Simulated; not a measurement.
# OsO₂: crystal structure

OsO₂ (space group P4₂/mnm, No. 136), a = 4.509 Å and c = 3.205 Å. Cell and atoms were relaxed with PBE.

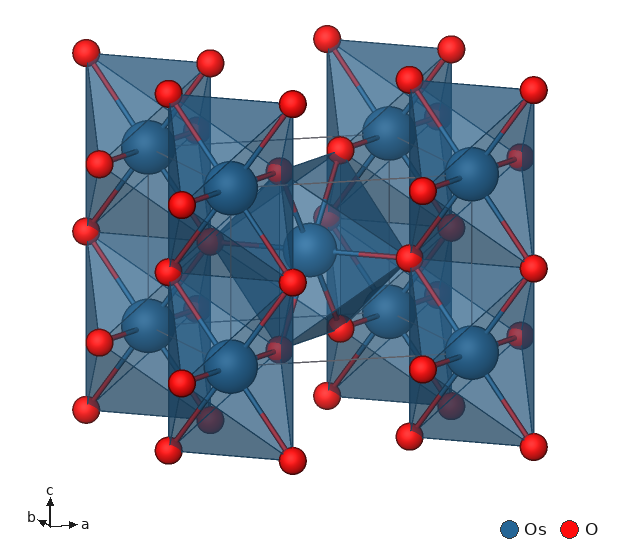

The Os atoms sit inside the shaded polyhedra. The frame is the conventional cell. Atoms beyond the cell are drawn where they complete the neighbours of those inside.

Each Os has six O neighbours, 1.96–2.02 Å away, at the corners of a distorted octahedron. The OsO₆ octahedra share edges and corners with one another. Each O is bound to three Os. The bonds link all atoms into one three-dimensional net.

The conventional cell holds 2 formula units in 65.2 Å³, which makes a density of 11.32 g/cm³.

The run (cell relaxation, PBE, OsO2, 6 atoms, k-mesh 8×8×10, cutoff 420 eV) took 19 s on 4 threads of Arm Neoverse V1, shared host.
